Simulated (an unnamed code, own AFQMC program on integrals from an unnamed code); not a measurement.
# CH₄Cl₂GeS+ (doublet): quantum Monte Carlo beside coupled cluster as a vertical ion, def2-SVP

Aim: compute CH₄Cl₂GeS+ (doublet) with auxiliary-field quantum Monte Carlo on the same integrals as coupled cluster, and set the energies side by side.

Method: def2-SVP, frozen cores; program: unnamed code, Gaussian basis, and an in-house AFQMC program on its integrals; all values are calculated.

To be run: CCSD(T) on UHF; PBE (unrestricted); CCSD(T) on UHF; r2SCAN (unrestricted); MP2 on UHF; PBE0 (unrestricted); PBE (unrestricted); r2SCAN (unrestricted); B3LYP (unrestricted); PBE0 (unrestricted); B3LYP (unrestricted); wB97M-V (unrestricted); wB97M-V (unrestricted); B2PLYP (unrestricted); B2PLYP (unrestricted); Phaseless AFQMC, CISD trial on UHF.

1 further run of the same task is left out (it didn't finish).

### 1 The geometry

The geometry is that of the parent species, a PBE0/def2-SVP stationary point (not a proven minimum); the ion is not relaxed. No spin-orbit coupling is included. The filled d shell of Ge may be among the frozen orbitals whatever the setting's name suggests; the logs give the count.

9 atoms, charge 1, spin multiplicity 2.

Atoms are counted from 1 here; the program's logs count them from 0.

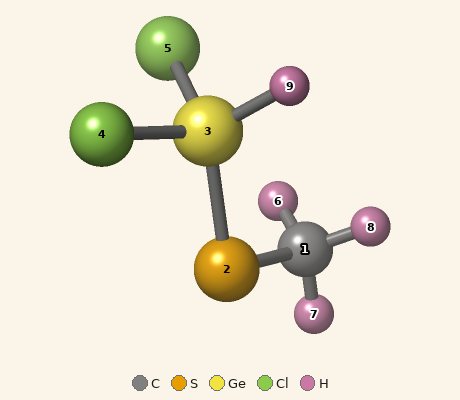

The geometry (carbon grey, sulfur amber, germanium yellow, chlorine green, hydrogen pink); atoms are numbered from 1 in the order of the file.

Geometry (Å):

```xyz
9

C     0.3787    1.4117    0.6856
S     1.2448    0.3204   -0.4917
Ge   -0.1882   -1.3438   -0.5502
Cl    0.4776   -2.6598   -2.1076
Cl   -2.1526   -0.5945   -1.0495
H    -0.6415    1.6293    0.3412
H     0.9548    2.3464    0.7074
H     0.3575    0.9868    1.6989
H    -0.3428   -2.1428    0.7491
```

### 2 CCSD(T) on UHF

in.yaml

```yaml
crystal:
  periodic: [false, false, false]
  atoms:
    - {symbol: C, position_ang: [0.378738, 1.411702, 0.685568]}
    - {symbol: S, position_ang: [1.244764, 0.320418, -0.491708]}
    - {symbol: Ge, position_ang: [-0.188224, -1.343772, -0.550224]}
    - {symbol: Cl, position_ang: [0.477630, -2.659831, -2.107570]}
    - {symbol: Cl, position_ang: [-2.152613, -0.594546, -1.049544]}
    - {symbol: H, position_ang: [-0.641480, 1.629318, 0.341201]}
    - {symbol: H, position_ang: [0.954841, 2.346383, 0.707352]}
    - {symbol: H, position_ang: [0.357514, 0.986818, 1.698862]}
    - {symbol: H, position_ang: [-0.342769, -2.142790, 0.749063]}
basis:
  gaussian: {orbitals: def2-SVP}
total_charge: 1
magnetization: {spin_polarized: true, initial_magnetization: 1}
correlation: {method: ccsd_t, electrons: outside_noble_gas, hamiltonian_folder: ham}
```

The run is started by

```console
$ dft run in.yaml --threads 1 --pin off --events-out ev --progress --plain --max-ram 16896MiB --backend cuda --devices 0, --max-vram 18GiB
```

The log of the run, cut to the lines that bear on the results:

```text
Functional definition: HF
  name "HF"
  cite "Fock, Z. Phys. 61, 126 (1930) doi:10.1007/BF01340294"
  parent pbe
[...]
1146 factors; integrals over basis functions are off by at most 1.6e-3 eV
[...]
mean field -93367.07418432 eV, -3431.1766897978 hartree, gradient 9.3e-6 eV, S^2 0.761667; 1 other end points of the search recorded, 0 dependent functions left out
determinant -93367.07418432 eV, -3431.1766897978 hartree, with singles and doubles -93385.27291987 eV, -3431.8454809936 hartree
determinant -93364.90318868 eV, -3431.0969071798 hartree, with singles and doubles -93383.20988805 eV, -3431.7696659728 hartree
30 core orbitals not correlated: weight in the atoms' cores, before any rotation towards them, 0.999 or more for the frozen orbitals, at most 0.001 for the correlated occupied ones
reference -93367.07418432 eV, -3431.1766897978 hartree; 16, 15 occupied and 74, 75 virtual orbitals, 1146 factors
second order -16.43730554 eV of doubles, -0.00000000 eV of singles
cycle   1  -18.19894000 eV  change   -2.0e-4 eV  update   1.5e-3
[...]
cycle  10  -18.19946789 eV  change   -2.1e-5 eV  update   1.6e-5
perturbative correction -0.51244375 eV, -0.0188319606 hartree
Total energy: -93385.78609597 eV, -3431.8643398674 hartree
```

Run time: 12 s. Hardware: 1 × NVIDIA H100 80GB HBM3 with 1 thread of AMD EPYC 7R13 (Zen 3), shared host; peak host memory 1.9 GiB.

From the report: ⟨S²⟩ of the determinant 0.762 (pure doublet: 0.75); correlation -18.7119 eV; T1 0.014; largest double amplitude 0.03.

This run also writes the integrals to the folder ham.

### 3 PBE (unrestricted)

in.yaml: that of step 2 with these lines changed.

```diff
@@ -16,2 +16,3 @@
 magnetization: {spin_polarized: true, initial_magnetization: 1}
-correlation: {method: ccsd_t, electrons: outside_noble_gas, hamiltonian_folder: ham}
+hamiltonian: {xc: {name: PBE}}
+output: {orbitals: {seedname: orbitals}}
```

The run is started by

```console
$ dft run in.yaml --threads 1 --pin off --events-out ev --progress --plain --max-ram 5632MiB --backend cpu
```

The log of the run:

```text
Functional definition: PBE
  name "PBE"
  cite "Perdew, Burke & Ernzerhof, Phys. Rev. Lett. 77, 3865 (1996) doi:10.1103/PhysRevLett.77.3865"
  parent pbe
  parameter kappa = 0.804
  parameter beta = 0.06672455060314922
  exchange = pbe_x(kappa = kappa, mu = beta*pi^2/3)
  correlation = pbe_c(beta = beta)
1336 factors; their error is unknown
mean field evaluation 1: about -93441.8478 eV, gradient 4.3e1 eV
mean field evaluation 2: about -93418.1889 eV, gradient 7.3e1 eV
mean field evaluation 4: about -93446.2346 eV, gradient 2.0e1 eV
mean field evaluation 8: about -93446.9994 eV, gradient 1.8e1 eV
mean field evaluation 16: about -93450.5697 eV, gradient 8.9e-2 eV
mean field evaluation 32: about -93447.0747 eV, gradient 1.6e1 eV
mean field evaluation 64: about -93448.3972 eV, gradient 1.5e1 eV
mean field -93450.56989065 eV, -3434.2451004102 hartree, gradient 1.6e-6 eV, S^2 0.752331; 10 other end points of the search recorded, 0 dependent functions left out
reference -93450.56992308 eV, -3434.2451016018 hartree; 46, 45 occupied and 74, 75 virtual orbitals, 1336 factors
Total energy: -93450.56992308 eV, -3434.2451016018 hartree
```

Wall time 22 s (1 thread of AMD EPYC 7R13 (Zen 3), shared host); peak memory 1.9 GiB.

From the report: ⟨S²⟩ of the determinant 0.752 (pure doublet: 0.75).

### 4 CCSD(T) on UHF

in.yaml: that of step 3 with these lines changed.

```diff
@@ -13,6 +13,5 @@
 basis:
-  gaussian: {orbitals: def2-SVP}
+  gaussian: {orbitals: def2-TZVPP}
 total_charge: 1
 magnetization: {spin_polarized: true, initial_magnetization: 1}
-hamiltonian: {xc: {name: PBE}}
-output: {orbitals: {seedname: orbitals}}
+correlation: {method: ccsd_t, electrons: outside_noble_gas}
```

The run is started by

```console
$ dft run in.yaml --threads 1 --pin off --events-out ev --progress --plain --max-ram 16896MiB --backend cuda --devices 0, --max-vram 18GiB
```

The log of the run, cut to the lines that bear on the results:

```text
Functional definition: HF
  name "HF"
  cite "Fock, Z. Phys. 61, 126 (1930) doi:10.1007/BF01340294"
  parent pbe
[...]
1560 factors; integrals over basis functions are off by at most 1.1e-3 eV
[...]
mean field -93388.11556356 eV, -3431.9499462226 hartree, gradient 2.1e-6 eV, S^2 0.765947; 1 other end points of the search recorded, 0 dependent functions left out
determinant -93388.11556356 eV, -3431.9499462226 hartree, with singles and doubles -93412.02570773 eV, -3432.8286278140 hartree
determinant -93385.92154617 eV, -3431.8693175707 hartree, with singles and doubles -93409.92118214 eV, -3432.7512879251 hartree
30 core orbitals not correlated: weight in the atoms' cores, before any rotation towards them, 0.999 or more for the frozen orbitals, at most 0.001 for the correlated occupied ones
reference -93388.11556356 eV, -3431.9499462226 hartree; 16, 15 occupied and 215, 216 virtual orbitals, 1560 factors
second order -21.79612518 eV of doubles, -0.00000000 eV of singles
cycle   1  -23.67652701 eV  change    -1.1e0 eV  update   2.6e-2
[...]
cycle  11  -23.72492584 eV  change   -2.4e-5 eV  update   3.7e-5
perturbative correction -1.05195620 eV, -0.0386586772 hartree
Total energy: -93412.89244560 eV, -3432.8604798430 hartree
```

Wall time 27 s (1 × NVIDIA H100 80GB HBM3 with 1 thread of AMD EPYC 7R13 (Zen 3), shared host); peak host memory 1.9 GiB.

From the report: ⟨S²⟩ of the determinant 0.766 (pure doublet: 0.75); correlation -24.7769 eV; T1 0.014; largest double amplitude 0.02.

### 5 r2SCAN (unrestricted)

in.yaml: that of step 4 with these lines changed.

```diff
@@ -13,5 +13,5 @@
 basis:
-  gaussian: {orbitals: def2-TZVPP}
+  gaussian: {orbitals: def2-SVP}
 total_charge: 1
 magnetization: {spin_polarized: true, initial_magnetization: 1}
-correlation: {method: ccsd_t, electrons: outside_noble_gas}
+hamiltonian: {xc: {name: r2SCAN}}
```

The run is started by

```console
$ dft run in.yaml --threads 1 --pin off --events-out ev --progress --plain --max-ram 5632MiB --backend cpu
```

The log of the run, cut to the lines that bear on the results:

```text
Functional definition: r2SCAN
  name "r2SCAN"
  cite "Furness, Kaplan, Ning, Perdew & Sun, J. Phys. Chem. Lett. 11, 8208 (2020) doi:10.1021/acs.jpclett.0c02405"
  cite "Furness, Kaplan, Ning, Perdew & Sun, J. Phys. Chem. Lett. 11, 9248 (2020) doi:10.1021/acs.jpclett.0c03077"
  parent r2scan
[...]
1336 factors; their error is unknown
[...]
mean field -93472.53217574 eV, -3435.0521995007 hartree, gradient 2.1e-6 eV, S^2 0.755224; 10 other end points of the search recorded, 0 dependent functions left out
reference -93472.53218521 eV, -3435.0521998485 hartree; 46, 45 occupied and 74, 75 virtual orbitals, 1336 factors
Total energy: -93472.53218521 eV, -3435.0521998485 hartree
```

It took 29 s on 1 thread of AMD EPYC 7R13 (Zen 3), shared host; peak memory 1.9 GiB.

From the report: ⟨S²⟩ of the determinant 0.755 (pure doublet: 0.75).

### 6 MP2 on UHF

in.yaml: that of step 5 with these lines changed.

```diff
@@ -13,5 +13,5 @@
 basis:
-  gaussian: {orbitals: def2-SVP}
+  gaussian: {orbitals: "def2-QZVPP.json"}
 total_charge: 1
 magnetization: {spin_polarized: true, initial_magnetization: 1}
-hamiltonian: {xc: {name: r2SCAN}}
+correlation: {method: mp2, electrons: outside_noble_gas}
```

The run is started by

```console
$ dft run in.yaml --threads 1 --pin off --events-out ev --progress --plain --max-ram 16896MiB --backend cuda --devices 0, --max-vram 18GiB
```

The log of the run:

```text
Functional definition: HF
  name "HF"
  cite "Fock, Z. Phys. 61, 126 (1930) doi:10.1007/BF01340294"
  parent pbe
  exchange = exact_x
  correlation = 0
2888 factors; integrals over basis functions are off by at most 8.3e-4 eV
mean field evaluation 1: about -93386.5757 eV, gradient 2.4e1 eV
mean field evaluation 2: about -93386.5875 eV, gradient 2.4e1 eV
mean field evaluation 4: about -93390.1564 eV, gradient 3.7e0 eV
mean field evaluation 8: about -93390.3043 eV, gradient 6.3e-1 eV
mean field evaluation 16: about -93390.3180 eV, gradient 1.6e-6 eV
mean field -93390.31800845 eV, -3432.0308845793 hartree, gradient 1.6e-6 eV, S^2 0.766334; 0 other end points of the search recorded, 0 dependent functions left out
30 core orbitals not correlated: weight in the atoms' cores, before any rotation towards them, 0.999 or more for the frozen orbitals, at most 0.001 for the correlated occupied ones
reference -93390.31800845 eV, -3432.0308845793 hartree; 16, 15 occupied and 430, 431 virtual orbitals, 2888 factors
second order -23.72075147 eV of doubles, -0.00000000 eV of singles
Total energy: -93414.03875992 eV, -3432.9026061175 hartree
```

Run time: 11 s. Hardware: 1 × NVIDIA H100 80GB HBM3 with 1 thread of AMD EPYC 7R13 (Zen 3), shared host; peak host memory 1.9 GiB.

From the report: ⟨S²⟩ of the determinant 0.766 (pure doublet: 0.75).

### 7 PBE0 (unrestricted)

in.yaml: that of step 6 with these lines changed.

```diff
@@ -13,5 +13,6 @@
 basis:
-  gaussian: {orbitals: "def2-QZVPP.json"}
+  gaussian: {orbitals: def2-SVP}
 total_charge: 1
 magnetization: {spin_polarized: true, initial_magnetization: 1}
-correlation: {method: mp2, electrons: outside_noble_gas}
+hamiltonian: {xc: {name: PBE0}}
+output: {orbitals: {seedname: orbitals}}
```

The run is started by

```console
$ dft run in.yaml --threads 1 --pin off --events-out ev --progress --plain --max-ram 5632MiB --backend cpu
```

The log of the run, cut to the lines that bear on the results:

```text
Functional definition: PBE0
  name "PBE0"
  cite "Adamo & Barone, J. Chem. Phys. 110, 6158 (1999) doi:10.1063/1.478522"
  cite "Perdew, Burke & Ernzerhof, Phys. Rev. Lett. 77, 3865 (1996) doi:10.1103/PhysRevLett.77.3865"
  parent pbe
[...]
1146 factors; integrals over basis functions are off by at most 1.6e-3 eV
[...]
mean field -93455.10426367 eV, -3434.4117355451 hartree, gradient 2.4e-5 eV, S^2 0.754292; 5 other end points of the search recorded, 0 dependent functions left out
reference -93455.10428742 eV, -3434.4117364180 hartree; 46, 45 occupied and 74, 75 virtual orbitals, 1146 factors
Total energy: -93455.10428742 eV, -3434.4117364180 hartree
```

Run time: 15 s. Hardware: 1 thread of AMD EPYC 7R13 (Zen 3), shared host; peak memory 1.9 GiB.

From the report: ⟨S²⟩ of the determinant 0.754 (pure doublet: 0.75).

### 8 PBE (unrestricted)

in.yaml: that of step 7 with these lines changed.

```diff
@@ -13,6 +13,6 @@
 basis:
-  gaussian: {orbitals: def2-SVP}
+  gaussian: {orbitals: def2-TZVP}
 total_charge: 1
 magnetization: {spin_polarized: true, initial_magnetization: 1}
-hamiltonian: {xc: {name: PBE0}}
+hamiltonian: {xc: {name: PBE}}
 output: {orbitals: {seedname: orbitals}}
```

The run is started by

```console
$ dft run in.yaml --threads 1 --pin off --events-out ev --progress --plain --max-ram 16896MiB --backend cuda --devices 0, --max-vram 18GiB
```

The log of the run:

```text
Functional definition: PBE
  name "PBE"
  cite "Perdew, Burke & Ernzerhof, Phys. Rev. Lett. 77, 3865 (1996) doi:10.1103/PhysRevLett.77.3865"
  parent pbe
  parameter kappa = 0.804
  parameter beta = 0.06672455060314922
  exchange = pbe_x(kappa = kappa, mu = beta*pi^2/3)
  correlation = pbe_c(beta = beta)
1487 factors; their error is unknown
mean field evaluation 1: about -93460.3346 eV, gradient 5.1e1 eV
mean field evaluation 2: about -93431.2390 eV, gradient 8.3e1 eV
mean field evaluation 4: about -93465.4161 eV, gradient 2.6e1 eV
mean field evaluation 8: about -93470.5465 eV, gradient 1.0e1 eV
mean field evaluation 16: about -93471.5206 eV, gradient 6.7e-2 eV
mean field evaluation 32: about -93471.5207 eV, gradient 2.1e-5 eV
mean field evaluation 64: about -93471.4564 eV, gradient 9.6e-1 eV
mean field -93471.52068345 eV, -3435.0150278444 hartree, gradient 4.7e-6 eV, S^2 0.753336; 10 other end points of the search recorded, 0 dependent functions left out
reference -93471.52072598 eV, -3435.0150294073 hartree; 46, 45 occupied and 168, 169 virtual orbitals, 1487 factors
Total energy: -93471.52072598 eV, -3435.0150294073 hartree
```

Wall time 19 s (1 × NVIDIA H100 80GB HBM3 with 1 thread of AMD EPYC 7R13 (Zen 3), shared host); peak host memory 1.9 GiB.

From the report: ⟨S²⟩ of the determinant 0.753 (pure doublet: 0.75).

### 9 r2SCAN (unrestricted)

in.yaml: that of step 8 with these lines changed.

```diff
@@ -16,3 +16,2 @@
 magnetization: {spin_polarized: true, initial_magnetization: 1}
-hamiltonian: {xc: {name: PBE}}
-output: {orbitals: {seedname: orbitals}}
+hamiltonian: {xc: {name: r2SCAN}}
```

The command is unchanged.

The log of the run, cut to the lines that bear on the results:

```text
Functional definition: r2SCAN
  name "r2SCAN"
  cite "Furness, Kaplan, Ning, Perdew & Sun, J. Phys. Chem. Lett. 11, 8208 (2020) doi:10.1021/acs.jpclett.0c02405"
  cite "Furness, Kaplan, Ning, Perdew & Sun, J. Phys. Chem. Lett. 11, 9248 (2020) doi:10.1021/acs.jpclett.0c03077"
  parent r2scan
[...]
1487 factors; their error is unknown
[...]
mean field -93493.20294298 eV, -3435.8118361855 hartree, gradient 1.3e-5 eV, S^2 0.757525; 8 other end points of the search recorded, 0 dependent functions left out
reference -93493.20295597 eV, -3435.8118366629 hartree; 46, 45 occupied and 168, 169 virtual orbitals, 1487 factors
Total energy: -93493.20295597 eV, -3435.8118366629 hartree
```

It took 15 s on 1 × NVIDIA H100 80GB HBM3 with 1 thread of AMD EPYC 7R13 (Zen 3), shared host; peak host memory 1.9 GiB.

From the report: ⟨S²⟩ of the determinant 0.758 (pure doublet: 0.75).

### 10 B3LYP (unrestricted)

in.yaml: that of step 9 with these lines changed.

```diff
@@ -13,5 +13,5 @@
 basis:
-  gaussian: {orbitals: def2-TZVP}
+  gaussian: {orbitals: def2-SVP}
 total_charge: 1
 magnetization: {spin_polarized: true, initial_magnetization: 1}
-hamiltonian: {xc: {name: r2SCAN}}
+hamiltonian: {xc: {name: B3LYP}}
```

The run is started by

```console
$ dft run in.yaml --threads 1 --pin off --events-out ev --progress --plain --max-ram 5632MiB --backend cpu
```

The log of the run, cut to the lines that bear on the results:

```text
Functional definition: B3LYP
  name "B3LYP"
  cite "Stephens, Devlin, Chabalowski & Frisch, J. Phys. Chem. 98, 11623 (1994) doi:10.1021/j100096a001"
  cite "Becke, Phys. Rev. A 38, 3098 (1988) doi:10.1103/PhysRevA.38.3098"
  cite "Lee, Yang & Parr, Phys. Rev. B 37, 785 (1988) doi:10.1103/PhysRevB.37.785"
  cite "Vosko, Wilk & Nusair, Can. J. Phys. 58, 1200 (1980) doi:10.1139/p80-159"
[...]
1146 factors; integrals over basis functions are off by at most 1.6e-3 eV
[...]
mean field -93477.87001812 eV, -3435.2483615899 hartree, gradient 1.9e-5 eV, S^2 0.753410; 10 other end points of the search recorded, 0 dependent functions left out
reference -93477.87026976 eV, -3435.2483708376 hartree; 46, 45 occupied and 74, 75 virtual orbitals, 1146 factors
Total energy: -93477.87026976 eV, -3435.2483708376 hartree
```

Wall time 21 s (1 thread of AMD EPYC 7R13 (Zen 3), shared host); peak memory 1.9 GiB.

From the report: ⟨S²⟩ of the determinant 0.753 (pure doublet: 0.75).

### 11 PBE0 (unrestricted)

in.yaml: that of step 10 with these lines changed.

```diff
@@ -13,5 +13,6 @@
 basis:
-  gaussian: {orbitals: def2-SVP}
+  gaussian: {orbitals: def2-TZVP}
 total_charge: 1
 magnetization: {spin_polarized: true, initial_magnetization: 1}
-hamiltonian: {xc: {name: B3LYP}}
+hamiltonian: {xc: {name: PBE0}}
+output: {orbitals: {seedname: orbitals}}
```

The run is started by

```console
$ dft run in.yaml --threads 1 --pin off --events-out ev --progress --plain --max-ram 16896MiB --backend cuda --devices 0, --max-vram 18GiB
```

The log of the run:

```text
Functional definition: PBE0
  name "PBE0"
  cite "Adamo & Barone, J. Chem. Phys. 110, 6158 (1999) doi:10.1063/1.478522"
  cite "Perdew, Burke & Ernzerhof, Phys. Rev. Lett. 77, 3865 (1996) doi:10.1103/PhysRevLett.77.3865"
  parent pbe
  parameter a = 0.25
  parameter kappa = 0.804
  parameter beta = 0.06672455060314922
  exchange = (1 - a)*pbe_x(kappa = kappa, mu = beta*pi^2/3) + a*exact_x
  correlation = pbe_c(beta = beta)
1564 factors; their error is unknown
mean field evaluation 1: about -93468.8257 eV, gradient 4.0e1 eV
mean field evaluation 2: about -93456.5019 eV, gradient 5.8e1 eV
mean field evaluation 4: about -93475.4762 eV, gradient 4.0e0 eV
mean field evaluation 8: about -93475.5983 eV, gradient 2.6e-1 eV
mean field evaluation 16: about -93475.9571 eV, gradient 3.7e-3 eV
mean field -93475.95706037 eV, -3435.1780616893 hartree, gradient 1.1e-5 eV, S^2 0.755803; 2 other end points of the search recorded, 0 dependent functions left out
reference -93475.95709238 eV, -3435.1780628657 hartree; 46, 45 occupied and 168, 169 virtual orbitals, 1564 factors
Total energy: -93475.95709238 eV, -3435.1780628657 hartree
```

It took 9 s on 1 × NVIDIA H100 80GB HBM3 with 1 thread of AMD EPYC 7R13 (Zen 3), shared host; peak host memory 1.9 GiB.

From the report: ⟨S²⟩ of the determinant 0.756 (pure doublet: 0.75).

### 12 B3LYP (unrestricted)

in.yaml: that of step 11 with these lines changed.

```diff
@@ -16,3 +16,2 @@
 magnetization: {spin_polarized: true, initial_magnetization: 1}
-hamiltonian: {xc: {name: PBE0}}
-output: {orbitals: {seedname: orbitals}}
+hamiltonian: {xc: {name: B3LYP}}
```

Launched as before.

The log of the run, cut to the lines that bear on the results:

```text
Functional definition: B3LYP
  name "B3LYP"
  cite "Stephens, Devlin, Chabalowski & Frisch, J. Phys. Chem. 98, 11623 (1994) doi:10.1021/j100096a001"
  cite "Becke, Phys. Rev. A 38, 3098 (1988) doi:10.1103/PhysRevA.38.3098"
  cite "Lee, Yang & Parr, Phys. Rev. B 37, 785 (1988) doi:10.1103/PhysRevB.37.785"
  cite "Vosko, Wilk & Nusair, Can. J. Phys. 58, 1200 (1980) doi:10.1139/p80-159"
[...]
1542 factors; their error is unknown
[...]
mean field -93498.85649688 eV, -3436.0196004592 hartree, gradient 2.4e-5 eV, S^2 0.754485; 9 other end points of the search recorded, 0 dependent functions left out
reference -93498.85679647 eV, -3436.0196114691 hartree; 46, 45 occupied and 168, 169 virtual orbitals, 1542 factors
Total energy: -93498.85679647 eV, -3436.0196114691 hartree
```

Wall time 14 s (1 × NVIDIA H100 80GB HBM3 with 1 thread of AMD EPYC 7R13 (Zen 3), shared host); peak host memory 1.9 GiB.

From the report: ⟨S²⟩ of the determinant 0.754 (pure doublet: 0.75).

### 13 wB97M-V (unrestricted)

in.yaml: that of step 12 with these lines changed.

```diff
@@ -13,5 +13,6 @@
 basis:
-  gaussian: {orbitals: def2-TZVP}
+  gaussian: {orbitals: def2-SVP}
 total_charge: 1
 magnetization: {spin_polarized: true, initial_magnetization: 1}
-hamiltonian: {xc: {name: B3LYP}}
+hamiltonian: {xc: {name: wB97M-V}}
+output: {orbitals: {seedname: orbitals}}
```

The run is started by

```console
$ dft run in.yaml --threads 1 --pin off --events-out ev --progress --plain --max-ram 5632MiB --backend cpu
```

The log of the run, cut to the lines that bear on the results:

```text
Functional definition: wB97M-V
  name "wB97M-V"
  cite "Mardirossian & Head-Gordon, J. Chem. Phys. 144, 214110 (2016) doi:10.1063/1.4952647"
  cite "Becke, J. Chem. Phys. 107, 8554 (1997) doi:10.1063/1.475007"
  cite "Vydrov & Van Voorhis, J. Chem. Phys. 133, 244103 (2010) doi:10.1063/1.3521275"
  # Of w^i u^j: cxij and so on, Table III.
[...]
  gx(w, u) = 1 - cx + cx01*u + cx10*w
  gss(w, u) = css00 + css04*u^4 + css10*w + css20*w^2 + css43*w^4*u^3
  gos(w, u) = cos00 + cos10*w + (cos20 + cos21*u)*w^2 + (cos60 + cos61*u)*w^6
[...]
      + integral(e_c_pw_mod_opposite_spin*gos(b97_w_opposite, b97_u_opposite)) + vv10(b, c)
1146 factors; integrals over basis functions are off by at most 1.6e-3 eV
301 factors; integrals over basis functions are off by at most 5.5e-6 eV
[...]
mean field -93469.92128351 eV, -3434.9562509807 hartree, gradient 5.0e-5 eV, S^2 0.752564; 2 other end points of the search recorded, 0 dependent functions left out
reference -93469.92132105 eV, -3434.9562523604 hartree; 46, 45 occupied and 74, 75 virtual orbitals, 1146 factors
Total energy: -93469.92132105 eV, -3434.9562523604 hartree
```

Run time: 39 s. Hardware: 1 thread of AMD EPYC 7R13 (Zen 3), shared host; peak memory 1.9 GiB.

From the report: ⟨S²⟩ of the determinant 0.753 (pure doublet: 0.75).

[end of part 1 of 2]
